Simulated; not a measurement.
# AlN: single points about a listed cell, part 2 of 2

Aim: see how energy, forces, stress and gap of AlN answer to random distortions, swapped elements, distortions that keep the symmetry. Nothing is relaxed unless a step says so.

DFT PBEsol, scalar-relativistic, plane waves, PAW.

## (8) A look at that input

This run ends as converged, with warnings (force scf threshold loose, stress scf threshold loose, symmetry narrowed by mesh). Its log warns: «crystal.symmetry: narrowed to the stabiliser of the k-point mesh — unitary ops 12 → 4; excluded 8 operations that carry a point of the 9×9×6 mesh (shift [0.5, 0.5 ...»

The threshold asked is loose, but the program put off the close and ended at dr2 = 5.0e-11, so little accuracy was lost here.

The way back: delete scf.convergence.dr2_threshold (the default then holds).

| run | ending | energy change | pressure (GPa) | gap (eV) | force (eV/Å) | cycles | time |
| --- | --- | --- | --- | --- | --- | --- | --- |
| step 6 | converged | 0 | -1.1 | 4.01 | 2.23 | 6 | 4.8 s |
| altered | converged | 0.0 meV/atom | -1.1 | 4.35 | 2.23 | 6 | 7.5 s |

Changing the k-point mesh, solver and convergence setting moves the energy by 0.0 meV/atom, and the gap on the mesh goes from 4.01 to 4.35 eV. Sampling errors of the energy have no fixed sign. A gap read on a mesh depends on which points the mesh holds, and a coarse mesh shifts the density too. Cost: 7.5 s against 4.8 s.

## (9) Random moves and strain, cell strained

The change: strain xx, yy, zz, yz, xz, xy = +1.3, +0.7, +0.6, +1.0, -0.9, +0.6 %; atoms moved by 0.03 Å root mean square, at most 0.03 Å.

The input, input.yaml:

```yaml
crystal:
  lattice:
    - [3.1518807199, 0.0197237536, -0.0278745793]
    - [-1.5588590882, 2.7034469446, 0.0408793586]
    - [-0.04460288, 0.04978, 5.00995876]
  atoms:
    - { symbol: Al, position: [0.3413284358, 0.679108176, -0.0010124548] }
    - { symbol: Al, position: [0.6667118575, 0.32549058, 0.502032945] }
    - { symbol: "N", position: [0.3246019163, 0.6660022782, 0.380373644] }
    - { symbol: "N", position: [0.6673527201, 0.3293952541, 0.8886058658] }
basis:
  ecutwfc: 420
kpoints:
  mp_grid: { grid: [9, 9, 6] }
hamiltonian:
  xc: pbesol
scf:
  occupations: { method: gaussian, width: 0.02 }
output:
  forces: true
  stress: true
  eigenvalues: true
```

Launch:

```bash
> dft run input.yaml --threads 1 --pin off --max-ram 1331MiB --backend cpu --events-out ev --progress --plain --runs-dir out
```

The log of the run, cut to the lines that bear on the results:

```text
Warning: RAYON_NUM_THREADS=1 ignored (pool sized by the plan → 1); use --threads N
[...]
Pseudopotentials: kind: paw
Pseudopotential: Al, paw, valence charge 3, recommended cutoff 420 eV (normal), Al.paw
Pseudopotential: N, paw, valence charge 5, recommended cutoff 420 eV (normal), N.paw
Functional definition: PBEsol
[...]
Crystal: 4 atoms, lattice volume = 42.836 Å³
Basis set: ecut = 420 eV, 831 PW (Γ), exchange–correlation on 48×48×72 points (8 copies of the dense FFT grid, shifted against one another)
Bands: 12, of which v1, the nominal top of the filled ones, is band 8 counted from 1 (7 counted from 0)
Symmetry: 1 space group operations
Space group: P1 (ITA 1), of the structure as read, at distance tolerance 3.5e-5 Å
k-points: 244 of 486 (time reversal used)
[...]
SCF iter   1: F=—  HF=-1811.859992 eV  |F-HF|=—  |Δ(HF+E_count)|=         —  Δρ=1.03e-2  dr2=4.85e-2  ethr=1.77e-3  ⟨swp⟩=6.3  Hψ=20253  notcnv=0
[...]
SCF iter   6: F=-1811.846087 eV  HF=-1811.846087 eV  |F-HF|=2.16e-11  |Δ(HF+E_count)|=   2.44e-8  Δρ=2.02e-6  dr2=6.78e-10  ethr=2.59e-10  ⟨swp⟩=1.5  Hψ=9312  notcnv=0
[...]
SCF converged after 6 iterations
Free energy (F): -1811.846087 eV
[...]
E sigma→0 (E₀):  -1811.846087 eV
Fermi energy:    8.768696 eV
[...]
--- Forces (eV/Å), atoms counted from 1 ---
  atom   1  Al    -0.04366617    -0.91881660     0.34964737
  atom   2  Al    -0.28950933     0.23430418    -0.13380447
  atom   3  N      0.32573914    -0.14232252     0.41649536
  atom   4  N      0.00744178     0.82683592    -0.63235597
[...]
--- Stress (GPa, compression-positive) ---
       -7.658348      -0.649913       1.436094
       -0.649926      -1.060269      -3.078605
        1.436109      -3.078600      -4.058225
  P = ⅓ Tr σ = -4.2589 GPa (-42.589 kbar)
--- Band table (eV; the first three rows and the last of 244) ---
  k-point 0: bands = ["-8.2213", "-6.0973", "0.8764", "5.7789", "5.9923", "6.5140", "6.6112", "6.8653", "10.6721", "13.0913", "17.0909", "17.4386"]
[...]
```

It took 23 s on 1 thread of an x86-64 CPU, shared host; peak memory 0.45 GiB.

## (10) Changed: mp_grid.shift [0.5, 0.5, 0.5], chi_scale 0.3, spin_polarized true

Edit input.yaml of step 9 so:

```diff
@@ -13,3 +13,3 @@
 kpoints:
-  mp_grid: { grid: [9, 9, 6] }
+  mp_grid: { grid: [9, 9, 6], shift: [0.5, 0.5, 0.5] }
 hamiltonian:
@@ -18,5 +18,8 @@
   occupations: { method: gaussian, width: 0.02 }
+  initial_density: { chi_scale: 0.3 }
 output:
   forces: true
+  eigenvalues: true
   stress: true
-  eigenvalues: true
+magnetization:
+  spin_polarized: true
```

Launch:

```bash
> dft run input.yaml --threads 1 --pin off --max-ram 1331MiB --backend cpu --events-out ev --progress --plain --runs-dir out
```

The log of the run, cut to the lines that bear on the results:

```text
Warning: RAYON_NUM_THREADS=1 ignored (pool sized by the plan → 1); use --threads N
[...]
[... 4 set-up lines as earlier in the session ...]
[...]
Crystal: 4 atoms, lattice volume = 42.836 Å³
Basis set: ecut = 420 eV, 831 PW (Γ), exchange–correlation on 48×48×72 points (8 copies of the dense FFT grid, shifted against one another)
Bands: 12, of which v1, the nominal top of the filled ones, is band 8 counted from 1 (7 counted from 0)
[... 2 set-up lines as earlier in the session ...]
k-points: 243 of 486 (time reversal used)
[...]
Absolute magnetization: 0.0000 μB (∫|ρ↑−ρ↓|)
Spin contamination: 0.0000 ħ² per cell (⟨S²⟩ above its minimum at these occupations)
Per-site moments (μB) at R_I (Å): [(0.0, 0.7584886777908101), (0.0, 0.784788558317772), (0.0, 0.784788558317772), (0.0, 0.7584886777908101)]
Free energy (F): -1811.846135 eV
[...]
E sigma→0 (E₀):  -1811.846135 eV
Fermi energy:    8.897647 eV
[...]
--- Forces (eV/Å), atoms counted from 1 ---
  atom   1  Al    -0.04371665    -0.91874398     0.34952895
  atom   2  Al    -0.28948484     0.23424438    -0.13363641
  atom   3  N      0.32570190    -0.14224690     0.41646024
  atom   4  N      0.00749928     0.82676607    -0.63235372
[...]
--- Stress (GPa, compression-positive) ---
       -7.655699      -0.648370       1.435924
       -0.648382      -1.061868      -3.078242
        1.435939      -3.078236      -4.055428
  P = ⅓ Tr σ = -4.2577 GPa (-42.577 kbar)
--- Band table (eV; the first three rows and the last of 486) ---
  k-point 0 ↑: bands = ["-8.0819", "-6.0839", "1.0986", "5.3115", "5.7107", "6.0398", "6.5415", "6.7417", "11.3196", "13.5902", "16.5589", "16.8119"]
[...]
```

Run time: 26 s. Hardware: 1 thread of an x86-64 CPU, shared host; peak memory 0.5 GiB.

| run | ending | energy change | pressure (GPa) | gap (eV) | force (eV/Å) | cycles | time |
| --- | --- | --- | --- | --- | --- | --- | --- |
| step 9 | converged | 0 | -4.3 | 3.81 | 1.04 | 6 | 23 s |
| variant | converged | 0.0 meV/atom | -4.3 | 4.21 | 1.04 | 8 | 26 s |

Changing the k-point mesh, start and spin polarisation moves the energy by 0.0 meV/atom, and the gap on the mesh goes from 3.81 to 4.21 eV. A gap read on a mesh depends on which points the mesh holds, and a coarse mesh shifts the density too.

## (11) Forces of step 9

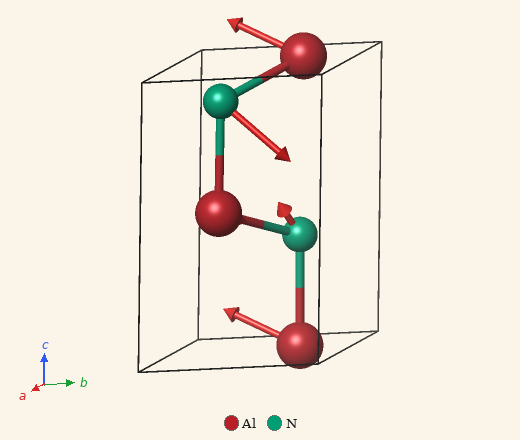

The distorted cell with the forces as red arrows; the longest stands for 1.04 eV/Å.

## (12) A random distortion, cell strained

What differs from the listed cell: strain xx, yy, zz, yz, xz, xy = -1.4, +0.6, -0.4, -0.3, -0.9, -0.1 %; atoms moved by 0.10 Å root mean square, at most 0.13 Å.

The input, input.yaml:

```yaml
crystal:
  lattice:
    - [3.0686614123, -0.0034221024, -0.02890121]
    - [-1.5372943337, 2.7123795498, 0.0055866643]
    - [-0.04624562, -0.01637762, 4.95724174]
  atoms:
    - { symbol: Al, position: [0.3636196842, 0.6838257053, -0.0207211732] }
    - { symbol: Al, position: [0.6446784024, 0.3311954129, 0.5132784251] }
    - { symbol: "N", position: [0.3367503198, 0.6859339324, 0.3833105665] }
    - { symbol: "N", position: [0.6549515935, 0.2990449495, 0.8941341904] }
basis:
  ecutwfc: 420
kpoints:
  mp_grid: { grid: [9, 9, 6] }
hamiltonian:
  xc: pbesol
scf:
  occupations: { method: gaussian, width: 0.02 }
output:
  forces: true
  stress: true
  eigenvalues: true
```

Launch:

```bash
> dft run input.yaml --threads 1 --pin off --max-ram 1331MiB --backend cpu --events-out ev --progress --plain --runs-dir out
```

The log of the run, cut to the lines that bear on the results:

```text
Warning: RAYON_NUM_THREADS=1 ignored (pool sized by the plan → 1); use --threads N
[...]
[... 4 set-up lines as earlier in the session ...]
[...]
Crystal: 4 atoms, lattice volume = 41.231 Å³
Basis set: ecut = 420 eV, 805 PW (Γ), exchange–correlation on 48×48×72 points (8 copies of the dense FFT grid, shifted against one another)
Bands: 12, of which v1, the nominal top of the filled ones, is band 8 counted from 1 (7 counted from 0)
[... 2 set-up lines as earlier in the session ...]
k-points: 244 of 486 (time reversal used)
[...]
SCF iter   1: F=—  HF=-1811.444608 eV  |F-HF|=—  |Δ(HF+E_count)|=         —  Δρ=1.05e-2  dr2=4.86e-2  ethr=1.77e-3  ⟨swp⟩=6.3  Hψ=20442  notcnv=0
[...]
SCF iter   6: F=-1811.430870 eV  HF=-1811.430870 eV  |F-HF|=1.18e-9  |Δ(HF+E_count)|=   2.73e-8  Δρ=4.10e-6  dr2=2.30e-9  ethr=2.69e-10  ⟨swp⟩=1.5  Hψ=9515  notcnv=0
[...]
SCF converged after 6 iterations
Free energy (F): -1811.430870 eV
[...]
E sigma→0 (E₀):  -1811.430870 eV
Fermi energy:    9.355881 eV
[...]
--- Forces (eV/Å), atoms counted from 1 ---
  atom   1  Al    -0.64250654    -2.84456287     2.82147453
  atom   2  Al     0.71662989     0.45866180    -1.74310310
  atom   3  N     -0.37189384    -0.69851152     0.33150940
  atom   4  N      0.29777465     3.08442019    -1.40989283
[...]
--- Stress (GPa, compression-positive) ---
        1.353786      -2.966709       1.994119
       -2.966664      15.977172      -1.576206
        1.994101      -1.576120      -1.246742
  P = ⅓ Tr σ = 5.3614 GPa (53.614 kbar)
--- Band table (eV; the first three rows and the last of 244) ---
  k-point 0: bands = ["-8.1947", "-5.7140", "1.1055", "5.4718", "6.2114", "7.0936", "7.3731", "7.5027", "11.2091", "13.9263", "17.7576", "17.9235"]
[...]
```

Run time: 25 s. Hardware: 1 thread of an x86-64 CPU, shared host; peak memory 0.44 GiB.

## (13) A run with other settings

Edit input.yaml of step 12 so:

```diff
@@ -6,3 +6,3 @@
   atoms:
-    - { symbol: Al, position: [0.3636196842, 0.6838257053, -0.0207211732] }
+    - { symbol: Al, position: [0.3636196842, 0.6838257053, -0.0207211732], spin: 2.0 }
     - { symbol: Al, position: [0.6446784024, 0.3311954129, 0.5132784251] }
@@ -18,5 +18,6 @@
   occupations: { method: gaussian, width: 0.02 }
+  max_iter: 75
 output:
   forces: true
+  eigenvalues: true
   stress: true
-  eigenvalues: true
```

Launch:

```bash
> dft run input.yaml --threads 1 --pin off --max-ram 1331MiB --backend cpu --events-out ev --progress --plain --runs-dir out
```

The log of the run:

```text
Error: inconsistent input (magnetization.spin_polarized): false but per-atom `spin:`, `per_species`, `initial_magnetization`, `magnetic_field`, or `spin_locking` is set
```

Wall time 0.04 s (1 thread, shared host); peak memory 0.05 GiB.

## (14) Diagnosis

Nothing was computed: the input was turned down at the start. The line that matters: «inconsistent input (magnetization.spin_polarized): false but per-atom `spin:`, `per_species`, `initial_magnetization`, `magnetic_field`, or `spin_locking` is set»

Moments need two spin channels, and the input asks for one.

What to do: switch spin polarisation on, or remove the moments.

## (15) Results

The summary covers parts 1 to 2.

```
step                                        case  energy (meV/atom)  pressure (GPa)  largest force (eV/Å)  gap on the mesh (eV)
   3  one element swapped, cell strained: Al → B                n/a           -57.9                  0.72                  5.20
   6             a change within the space group               +0.0            -1.1                  2.23                  4.01
   9      random moves and strain, cell strained              -56.0            -4.3                  1.04                  3.81
  12          a random distortion, cell strained              +47.8             5.4                  4.06                  3.71
```

Energies are counted from step 6, with the smearing taken to zero. Other atoms or functionals have another zero of energy (n/a). 

What this shows: Among the distorted cells of the listed formula and level the largest force, 4.06 eV/Å, acts on Al1 in step 12. Among the distorted cells of the listed formula and level the gap runs from 3.71 eV to 4.01 eV.

The gaps are Kohn-Sham values of a semilocal functional, not quasiparticle or optical gaps. Such gaps usually fall short of the measured ones.
